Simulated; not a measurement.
# Is CsI (Pm-3m) stable when the ions move?, part 2 of 2

Wanted: self-consistent phonon frequencies, thermal pressure and a stability verdict for CsI.

DFT PBEsol, scalar-relativistic, plane waves, PAW.

So far. Step 2 (Probe on a coarse mesh): The start is under -0.44 GPa at this level and looks like an insulator or semiconductor on this mesh. Step 4 (Tight relaxation): The residual pressure is 1.5e-5 GPa, small enough for phonons. The relaxed cell has a = 4.507 Å (conventional setting).

## 6. Self-consistent phonons

Displacements are drawn from a Gaussian whose width depends on temperature, the forces on them update the Gaussian until it is self-consistent, and the free energy's curvature decides stability.

The input, input.yaml:

```yaml
crystal:
  lattice:
    - [4.507098915, 0.0, 0.0]
    - [0.0, 4.507098915, 0.0]
    - [0.0, 0.0, 4.507098915]
  atoms:
    - { symbol: Cs, position: [0.0, 0.0, 0.0] }
    - { symbol: I, position: [0.5, 0.5, 0.5] }
kpoints:
  mp_grid: { grid: [3, 3, 3] }
hamiltonian:
  xc: pbesol
scf:
  occupations: { method: fixed }
output:
  stress: true
  eigenvalues: true
phonons:
  method: fd
  dielectric: false
  supercell: [3, 3, 3]
  temperatures: { t_max: 1000, t_step: 50 }
  qpath:
    path:
      - [[0.0, 0.0, 0.0], [0.0, 0.5, 0.0], [0.5, 0.5, 0.0], [0.0, 0.0, 0.0], [0.5, 0.5, 0.5], [0.0, 0.5, 0.0]]
      - [[0.5, 0.5, 0.0], [0.5, 0.5, 0.5]]
    npoints: 10
  self_consistent:
    temperatures: [0.0, 100.0, 300.0, 500.0]
    max_frames: 128
    max_frequency_error: 2.0
```

Command:

```console
$ dft run input.yaml --threads 18 --pin off --max-ram 92160MiB --backend cuda --events-out ev --progress --plain --runs-dir out --max-vram 78GiB
```

Numbers of over 12 decimals in the logs are rounded to 6 here.

The log of the run:

```text
[...]
Crystal: 54 atoms, lattice volume = 2472.037 Å³
Basis set: ecut = 420 eV, 48489 PW (Γ), exchange–correlation on 192×192×192 points (8 copies of the dense FFT grid, shifted against one another)
Bands: 422, of which v1, the nominal top of the filled ones, is band 351 counted from 1 (350 counted from 0)
Symmetry: 1296 space group operations
k-points: 1
[...]
SCF iter   1: F=—  HF=-351571.037778 eV  |F-HF|=—  |Δ(HF+E_count)|=         —  Δρ=2.84e-8  dr2=1.49e-11  ethr=1.00e-12  ⟨swp⟩=3.0  Hψ=1047  notcnv=0
[...]
SCF iter   2: F=-351571.037778 eV  HF=-351571.037778 eV  |F-HF|=1.16e-10  |Δ(HF+E_count)|=    0.00e0  Δρ=1.47e-8  dr2=5.00e-12  ethr=1.00e-12  ⟨swp⟩=3.0  Hψ=971  notcnv=0
SCF 1 converged in 2 iterations: F = -351571.037778 eV  dr2 = 5.00e-12
[...]
Symmetry: 8 space group operations
[...]
SCF iter   7: F=-351571.037774 eV  HF=-351571.037774 eV  |F-HF|=1.16e-10  |Δ(HF+E_count)|=  1.16e-10  Δρ=6.97e-9  dr2=1.20e-12  ethr=1.00e-12  ⟨swp⟩=6.0  Hψ=1669  notcnv=0
SCF 2 converged in 7 iterations: F = -351571.037774 eV  dr2 = 1.20e-12
[...]
SCF iter   7: F=-351571.037774 eV  HF=-351571.037774 eV  |F-HF|=0.00e0  |Δ(HF+E_count)|=  1.75e-10  Δρ=9.53e-9  dr2=3.94e-12  ethr=1.00e-12  ⟨swp⟩=6.0  Hψ=1690  notcnv=0
SCF 3 converged in 7 iterations: F = -351571.037774 eV  dr2 = 3.94e-12
[...]
── the supercell at rest and the probe, ahead of the frames of phonons at temperature ──
[...]
SCF iter   1: F=—  HF=-351571.041633 eV  |F-HF|=—  |Δ(HF+E_count)|=         —  Δρ=1.31e-3  dr2=3.97e-2  ethr=1.77e-3  ⟨swp⟩=5.0  Hψ=1222  notcnv=0  defer=69
[...]
SCF iter   4: F=—  HF=-351571.039671 eV  |F-HF|=—  |Δ(HF+E_count)|=   1.47e-3  Δρ=2.23e-4  dr2=9.01e-4  ethr=6.59e-7  ⟨swp⟩=2.0  Hψ=711  notcnv=0  defer=68
[...]
57.16       63.74 ±  0.10       59.19 ±  0.14
      q 0.0000 0.0000 0.3333, and 5 like it
            28.04       31.36 ±  0.03       27.70 ±  0.04
            28.04       31.36 ±  0.03       27.70 ±  0.04
            49.04       52.67 ±  0.05       49.96 ±  0.11
            49.04       54.82 ±  0.08       49.96 ±  0.11
            50.59       54.82 ±  0.08       50.28 ±  0.06
            78.91       82.54 ±  0.05       79.17 ±  0.15
      q 0.0000 0.3333 0.3333, and 11 like it
            31.87       35.57 ±  0.03       32.47 ±  0.04
            35.99       36.34 ±  0.02       35.37 ±  0.03
            43.01       48.55 ±  0.02       43.75 ±  0.06
            55.31       57.15 ±  0.05       54.55 ±  0.07
            59.97       65.10 ±  0.02       61.12 ±  0.06
            63.66       70.48 ±  0.03       66.08 ±  0.05
      q 0.3333 0.3333 0.3333, and 7 like it
            44.00       46.24 ±  0.01       43.44 ±  0.03
            44.00       46.24 ±  0.01       43.44 ±  0.03
            47.60       48.96 ±  0.05       47.20 ±  0.06
            57.93       63.47 ±  0.03       58.90 ±  0.04
            57.93       63.47 ±  0.03       58.90 ±  0.04
            57.95       64.15 ±  0.03       59.69 ±  0.04
  at 500 K
    the largest error of a frequency is 0.04 times what was asked for; the fitted model misses 1.5 % of the forces, every mode counted alike and far frames for less, of frames that it was not fitted to; the frames count as 11.1 of this Gaussian
    softest of the free energy's second derivatives: 27.74 ± 0.07 cm⁻¹ at q 0.3333 0.0000 0.0000; not told ahead of this temperature's last population
    the crystal stands in this phase at this temperature, as far as these wave vectors tell
    the ions' mean positions are those at rest
    free energy -13021.637386 ± 0.000079 eV a cell, of which vibrations -0.487839; entropy 140.764 ± 0.026 J/(mol·K) of cells
      by the supercell's own 159 modes alone, which lack the rigid motions: not to be laid beside figures on a mesh. There are none: the force constants hold no dipole–dipole term between the supercell's wave vectors
      the supercell's own free energy is the best Gaussian's, an upper bound on the crystal's: what lies beyond it on the fitted surface stands below, to be added
    pressure 0.9455 ± 0.0012 GPa; at rest 0.1134, so that the ions' motion makes +0.8321
      stress (GPa, positive in compression): xx 0.9455 ± 0.0012, yy 0.9455 ± 0.0012, zz 0.9455 ± 0.0012, yz 0.0000 ± 0.0000, xz 0.0000 ± 0.0000, xy -0.0000 ± 0.0000
[...]
beyond the Gaussian, in the hollow that it stands in and those that the ions reach from there, by exact statistics on the surface that is fitted to the frames (rings of 2 beads):
      8 configuration(s) of the rings are solved and fitted beside the frames
      free energy -0.009854 ± 0.000480 eV a cell
      leaving out a pair of frames, or group of many, changes the fitted energy by up to 0.04 k_B T, T the rings' temperature (one standard deviation); of these ± those of the frequencies lack the bias that few frames leave, and those of the mean squares the mean places' part of it
      pressure +0.0853 ± 0.0046 GPa; with it, by the rings' own mean, 1.0310 ± 0.0047, so that the ions' motion makes +0.9176: by the supercell's own 159 modes alone, as the Gaussian's
      mean square displacement, over the three axes, of site 0 from 0, Cs, the most changed: 0.14118 ± 0.00074 Å², of which +0.02849 beyond the Gaussian's
      softest frequency by how far the rings' centres move (above zero always: no sign of whether the crystal stands): 27.36 ± 0.11 cm⁻¹ at q 0.0000 0.3333 0.0000
    frequencies (cm⁻¹; below zero: imaginary; ±: error) of the harmonic crystal, of the Gaussian, of the free energy's second derivatives, each in its own ascending order
      q 0.0000 0.0000 0.0000
            57.16       66.94 ±  0.07       60.20 ±  0.12
            57.16       66.94 ±  0.07       60.20 ±  0.12
            57.16       66.94 ±  0.07       60.20 ±  0.12
      q 0.0000 0.0000 0.3333, and 5 like it
            28.04       32.97 ±  0.03       27.74 ±  0.07
            28.04       32.97 ±  0.03       27.74 ±  0.07
            49.04       53.86 ±  0.04       50.37 ±  0.07
            49.04       57.60 ±  0.07       50.51 ±  0.15
            50.59       57.60 ±  0.07       50.51 ±  0.15
            78.91       84.44 ±  0.05       79.47 ±  0.19
      q 0.0000 0.3333 0.3333, and 11 like it
            31.87       35.51 ±  0.04       32.86 ±  0.10
            35.99       38.48 ±  0.06       35.18 ±  0.05
            43.01       51.18 ±  0.05       44.21 ±  0.09
            55.31       58.01 ±  0.04       54.31 ±  0.06
            59.97       67.92 ±  0.05       62.04 ±  0.08
            63.66       73.87 ±  0.06       67.35 ±  0.09
      q 0.3333 0.3333 0.3333, and 7 like it
            44.00       47.45 ±  0.02       43.36 ±  0.04
            44.00       47.45 ±  0.02       43.36 ±  0.04
            47.60       49.67 ±  0.07       47.08 ±  0.11
            57.93       66.26 ±  0.04       59.58 ±  0.07
            57.93       66.26 ±  0.04       59.58 ±  0.07
            57.95       67.31 ±  0.05       60.75 ±  0.09
```

Wall time 6.4 min (1 × NVIDIA GB200 with 18 threads of Arm Neoverse V2, shared host); peak memory 2.6 GiB; 1.5 h of CPU time.

This step gave:

- point group: m-3m
- frames solved: 52
- pressure of the lattice at rest: 0.1134 GPa

0 K; each column in its own order of rank; one wavevector of each set of like ones; translations left out; no LO-TO term. Modes at 0K, by row:

| q1 | q2 | q3 | rank | harmonic (cm⁻¹) | gaussian (cm⁻¹) | gaussian error (cm⁻¹) | hessian (cm⁻¹) | hessian error (cm⁻¹) | path integral (cm⁻¹) | path integral error (cm⁻¹) |
| --- | --- | --- | --- | --- | --- | --- | --- | --- | --- | --- |
| 0 | 0 | 0 | 1 | 57.2 | 58.1 | 0 | 57.8 | 0 | 57.8 | 0.1 |
| 0 | 0 | 0 | 2 | 57.2 | 58.1 | 0 | 57.8 | 0 | 57.8 | 0.1 |
| 0 | 0 | 0 | 3 | 57.2 | 58.1 | 0 | 57.8 | 0 | 57.8 | 0.1 |
| 0 | 0 | 0.3333 | 1 | 28 | 28.5 | 0 | 28.2 | 0 | 28.2 | 0.1 |
| 0 | 0 | 0.3333 | 2 | 28 | 28.5 | 0 | 28.2 | 0 | 28.2 | 0.1 |
| 0 | 0 | 0.3333 | 3 | 49 | 49.9 | 0 | 49.5 | 0 | 49.5 | 0.1 |
| 0 | 0 | 0.3333 | 4 | 49 | 49.9 | 0 | 49.5 | 0 | 49.5 | 0.1 |
| 0 | 0 | 0.3333 | 5 | 50.6 | 50.9 | 0 | 50.7 | 0 | 50.7 | 0.1 |
| 0 | 0 | 0.3333 | 6 | 78.9 | 79.4 | 0 | 79.2 | 0 | 79.2 | 0.1 |
| 0 | 0.3333 | 0.3333 | 1 | 31.9 | 32.5 | 0 | 32.3 | 0 | 32.3 | 0.1 |
| 0 | 0.3333 | 0.3333 | 2 | 36 | 35.9 | 0 | 35.9 | 0 | 35.9 | 0 |
| 0 | 0.3333 | 0.3333 | 3 | 43 | 43.8 | 0 | 43.5 | 0 | 43.5 | 0.1 |
| 0 | 0.3333 | 0.3333 | 4 | 55.3 | 55.6 | 0 | 55.4 | 0 | 55.4 | 0.1 |
| 0 | 0.3333 | 0.3333 | 5 | 60 | 60.6 | 0 | 60.4 | 0 | 60.4 | 0.1 |
| 0 | 0.3333 | 0.3333 | 6 | 63.7 | 64.6 | 0 | 64.3 | 0 | 64.4 | 0.1 |
| 0.3333 | 0.3333 | 0.3333 | 1 | 44 | 44.3 | 0 | 44.1 | 0 | 44.1 | 0 |
| 0.3333 | 0.3333 | 0.3333 | 2 | 44 | 44.3 | 0 | 44.1 | 0 | 44.1 | 0 |
| 0.3333 | 0.3333 | 0.3333 | 3 | 47.6 | 47.8 | 0 | 47.7 | 0 | 47.7 | 0 |
| 0.3333 | 0.3333 | 0.3333 | 4 | 57.9 | 58.7 | 0 | 58.4 | 0 | 58.4 | 0.1 |
| 0.3333 | 0.3333 | 0.3333 | 5 | 57.9 | 58.7 | 0 | 58.4 | 0 | 58.4 | 0.1 |
| 0.3333 | 0.3333 | 0.3333 | 6 | 58 | 58.8 | 0 | 58.5 | 0 | 58.5 | 0.1 |

100 K; each column in its own order of rank; one wavevector of each set of like ones; translations left out; no LO-TO term. Modes at 100K, by row:

```
    q1      q2      q3  rank  harmonic (cm⁻¹)  gaussian (cm⁻¹)  gaussian error (cm⁻¹)  hessian (cm⁻¹)  hessian error (cm⁻¹)  path integral (cm⁻¹)  path integral error (cm⁻¹)
     0       0       0     1             57.2             59.8                    0.1              58                   0.1                  57.9                         0.2
     0       0       0     2             57.2             59.8                    0.1              58                   0.1                  57.9                         0.2
     0       0       0     3             57.2             59.8                    0.1              58                   0.1                  57.9                         0.2
     0       0  0.3333     1               28             29.4                      0            27.9                     0                  27.9                         0.1
     0       0  0.3333     2               28             29.4                      0            27.9                     0                  27.9                         0.1
     0       0  0.3333     3               49             51.3                      0            49.4                     0                  49.5                         0.1
     0       0  0.3333     4               49             51.3                      0            49.4                     0                  49.5                         0.1
     0       0  0.3333     5             50.6             51.4                      0            50.4                   0.1                  50.4                         0.1
     0       0  0.3333     6             78.9             80.3                      0              79                   0.1                    79                         0.1
     0  0.3333  0.3333     1             31.9             33.7                      0            32.1                     0                  32.1                           0
     0  0.3333  0.3333     2               36             35.8                      0            35.7                     0                  35.7                           0
     0  0.3333  0.3333     3               43             45.3                      0            43.4                     0                  43.4                         0.1
     0  0.3333  0.3333     4             55.3             56.1                      0              55                     0                    55                         0.1
     0  0.3333  0.3333     5               60             61.9                      0            60.4                     0                  60.3                         0.1
     0  0.3333  0.3333     6             63.7             66.4                      0            64.7                     0                  64.6                         0.1
0.3333  0.3333  0.3333     1               44             44.9                      0            43.7                     0                  43.7                           0
0.3333  0.3333  0.3333     2               44             44.9                      0            43.7                     0                  43.7                           0
0.3333  0.3333  0.3333     3             47.6             48.1                      0            47.4                     0                  47.4                         0.1
0.3333  0.3333  0.3333     4             57.9             60.1                      0            58.3                     0                  58.3                         0.1
0.3333  0.3333  0.3333     5             57.9             60.1                      0            58.3                     0                  58.3                         0.1
0.3333  0.3333  0.3333     6               58             60.4                      0            58.6                     0                  58.6                         0.1
```

300 K; each column in its own order of rank; one wavevector of each set of like ones; translations left out; no LO-TO term. Modes at 300K, by row:

```
    q1      q2      q3  rank  harmonic (cm⁻¹)  gaussian (cm⁻¹)  gaussian error (cm⁻¹)  hessian (cm⁻¹)  hessian error (cm⁻¹)  path integral (cm⁻¹)  path integral error (cm⁻¹)
     0       0       0     1             57.2             63.7                    0.1            59.2                   0.1                  59.1                         0.3
     0       0       0     2             57.2             63.7                    0.1            59.2                   0.1                  59.1                         0.3
     0       0       0     3             57.2             63.7                    0.1            59.2                   0.1                  59.1                         0.3
     0       0  0.3333     1               28             31.4                      0            27.7                     0                  27.4                         0.1
     0       0  0.3333     2               28             31.4                      0            27.7                     0                  27.4                         0.1
     0       0  0.3333     3               49             52.7                    0.1              50                   0.1                  49.8                         0.1
     0       0  0.3333     4               49             54.8                    0.1              50                   0.1                  49.8                         0.1
     0       0  0.3333     5             50.6             54.8                    0.1            50.3                   0.1                    50                         0.1
     0       0  0.3333     6             78.9             82.5                    0.1            79.2                   0.2                    79                         0.2
     0  0.3333  0.3333     1             31.9             35.6                      0            32.5                     0                  32.2                         0.1
     0  0.3333  0.3333     2               36             36.3                      0            35.4                     0                  35.3                           0
     0  0.3333  0.3333     3               43             48.6                      0            43.7                   0.1                  43.5                         0.1
     0  0.3333  0.3333     4             55.3             57.1                      0            54.6                   0.1                  54.3                         0.1
     0  0.3333  0.3333     5               60             65.1                      0            61.1                   0.1                  60.9                         0.1
     0  0.3333  0.3333     6             63.7             70.5                      0            66.1                     0                  65.9                         0.1
0.3333  0.3333  0.3333     1               44             46.2                      0            43.4                     0                  43.2                         0.1
0.3333  0.3333  0.3333     2               44             46.2                      0            43.4                     0                  43.2                         0.1
0.3333  0.3333  0.3333     3             47.6               49                      0            47.2                   0.1                  47.1                         0.1
0.3333  0.3333  0.3333     4             57.9             63.5                      0            58.9                     0                  58.6                         0.1
0.3333  0.3333  0.3333     5             57.9             63.5                      0            58.9                     0                  58.6                         0.1
0.3333  0.3333  0.3333     6               58             64.1                      0            59.7                     0                  59.5                         0.1
```

500 K; each column in its own order of rank; one wavevector of each set of like ones; translations left out; no LO-TO term. Modes at 500K, by row:

```csv
q1,q2,q3,rank,harmonic (cm⁻¹),gaussian (cm⁻¹),gaussian error (cm⁻¹),hessian (cm⁻¹),hessian error (cm⁻¹),path integral (cm⁻¹),path integral error (cm⁻¹)
0,0,0,1,57.2,66.9,0.1,60.2,0.1,60.1,0.2
0,0,0,2,57.2,66.9,0.1,60.2,0.1,60.1,0.2
0,0,0,3,57.2,66.9,0.1,60.2,0.1,60.1,0.2
0,0,0.3333,1,28,33,0,27.7,0.1,27.4,0.1
0,0,0.3333,2,28,33,0,27.7,0.1,27.4,0.1
0,0,0.3333,3,49,53.9,0,50.4,0.1,50,0.1
0,0,0.3333,4,49,57.6,0.1,50.5,0.2,50.3,0.2
0,0,0.3333,5,50.6,57.6,0.1,50.5,0.2,50.3,0.2
0,0,0.3333,6,78.9,84.4,0.1,79.5,0.2,79.1,0.1
0,0.3333,0.3333,1,31.9,35.5,0,32.9,0.1,32.6,0.1
0,0.3333,0.3333,2,36,38.5,0.1,35.2,0,35,0.1
0,0.3333,0.3333,3,43,51.2,0.1,44.2,0.1,43.9,0.2
0,0.3333,0.3333,4,55.3,58,0,54.3,0.1,53.7,0.1
0,0.3333,0.3333,5,60,67.9,0.1,62,0.1,62.1,0.2
0,0.3333,0.3333,6,63.7,73.9,0.1,67.4,0.1,67.3,0.1
0.3333,0.3333,0.3333,1,44,47.5,0,43.4,0,42.9,0.1
0.3333,0.3333,0.3333,2,44,47.5,0,43.4,0,42.9,0.1
0.3333,0.3333,0.3333,3,47.6,49.7,0.1,47.1,0.1,46.7,0.1
0.3333,0.3333,0.3333,4,57.9,66.3,0,59.6,0.1,59.3,0.1
0.3333,0.3333,0.3333,5,57.9,66.3,0,59.6,0.1,59.3,0.1
0.3333,0.3333,0.3333,6,58,67.3,0.1,60.8,0.1,60.5,0.1
```

By temperature, by row:

```csv
T (K),verdict,pressure (GPa),error (GPa),vibrational free energy (eV/cell),entropy (J/mol-cell/K),free energy beyond the Gaussian (eV/cell),"mean-square displacement of the first Cs, sum over three axes, rings (Å²)",rings doubtful
0,stable,0.1837,1.60e-4,0.01807,0,-2.11e-5,0.008387,false
100,stable,0.3126,2.80e-4,-0.01719,67.06,-5.14e-4,0.02937,false
300,stable,0.6442,8.20e-4,-0.218,117.6,-0.00395,0.08573,false
500,stable,0.9455,0.0012,-0.4878,140.8,-0.00985,0.1412,false
```

The lowest frequency on the supercell's wavevectors (translations apart) by temperature:

| temperature (K) | harmonic (cm⁻¹) | gaussian (cm⁻¹) | hessian (cm⁻¹) | path integral (cm⁻¹) |
| --- | --- | --- | --- | --- |
| 0 | 28.0 | 28.5 | 28.2 | 28.2 |
| 100 | 28.0 | 29.4 | 27.9 | 27.9 |
| 300 | 28.0 | 31.4 | 27.7 | 27.4 |
| 500 | 28.0 | 33.0 | 27.7 | 27.4 |

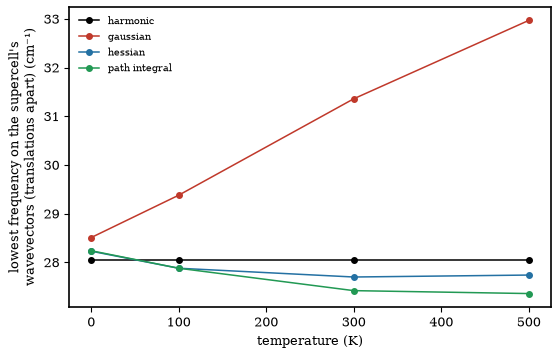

Lowest frequency on the supercell's wavevectors (translations apart), plotted against temperature.

Free-energy Hessian at 500 K, interpolated by phonopy, no LO-TO term. The phonon branches at the labelled points (cm⁻¹):

```csv
point,branch 1,branch 2,branch 3,branch 4,branch 5,branch 6
Γ,0,0,0,60,60,60
X,38,38,42,42,73,73
M,37,38,41,41,67,67
Γ,0,0,0,60,60,60
R,52,52,52,58,58,58
X,38,38,42,42,73,73
jump to M,37,38,41,41,67,67
R,52,52,52,58,58,58
```

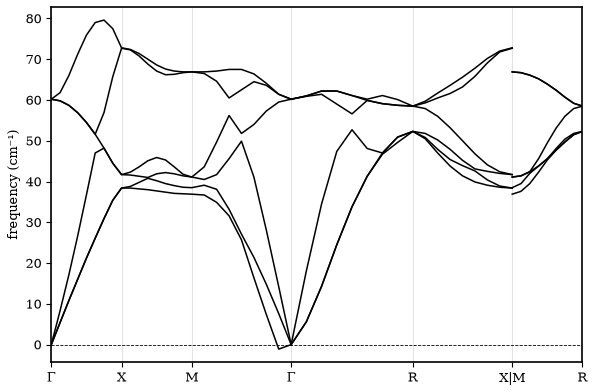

Phonon branches along the path.

On this path the spectrum ends at 79.6 cm⁻¹ (between Γ and X). The lowest value on the path is -1.1 cm⁻¹ between M and Γ (imaginary, drawn negative).

## 7. Results

```yaml
0_k: stable; softest mode 28.2 cm⁻¹ (harmonic 28.0); pressure 0.184 GPa
100_k: stable; softest mode 27.9 cm⁻¹ (harmonic 28.0); pressure 0.313 GPa
300_k: stable; softest mode 27.7 cm⁻¹ (harmonic 28.0); pressure 0.644 GPa
500_k: stable; softest mode 27.7 cm⁻¹ (harmonic 28.0); pressure 0.946 GPa
```

**Reading.** At fixed cell CsI is judged stable at 0 K, stable at 100 K, stable at 300 K and stable at 500 K. The crystal is harmonically stable on these wavevectors; at fixed cell its lowest frequency is 28.0 cm⁻¹ in the harmonic picture and 27.7 cm⁻¹ from the free energy at 500 K. The free-energy curvature lies below the Gaussian's frequency because the cubic (bubble) term lowers it; of these two only the curvature can turn negative. At 500 K the largest relative shift among harmonically stable modes above 20 cm⁻¹ that exceeds three times its error is at q = (0, 0.3333, 0.3333): 63.7 cm⁻¹ becomes 67.4 ± 0.1 cm⁻¹, matching modes by rank. The pressure column includes 0.11 GPa of the lattice at rest on the supercell's coarser k-mesh; in the Gaussian the ions' motion adds +0.83 GPa at 500 K, from the supercell's own modes alone. The path-integral figures under 0 K were sampled at 2.0 K. The cell is held fixed, the 54-atom supercell samples only its own wavevectors, and LO–TO splitting and linewidths are not included; the verdicts are statistical. The PAW files were made for PBE and are used here under another functional, for which the program regenerates the frozen cores.

[Logs are printed without paths, hosts, clocks, repeated set-up lines and the standing remarks that a program may print on its own settings, such as how far it seeks lower states.]

[Hosts, paths, dates, database ids (printed as entryN), source tags and the programs' standing remarks are cut or masked in the printed files.]

[A step with changed settings may run another functional than the one named; its input shows which.]
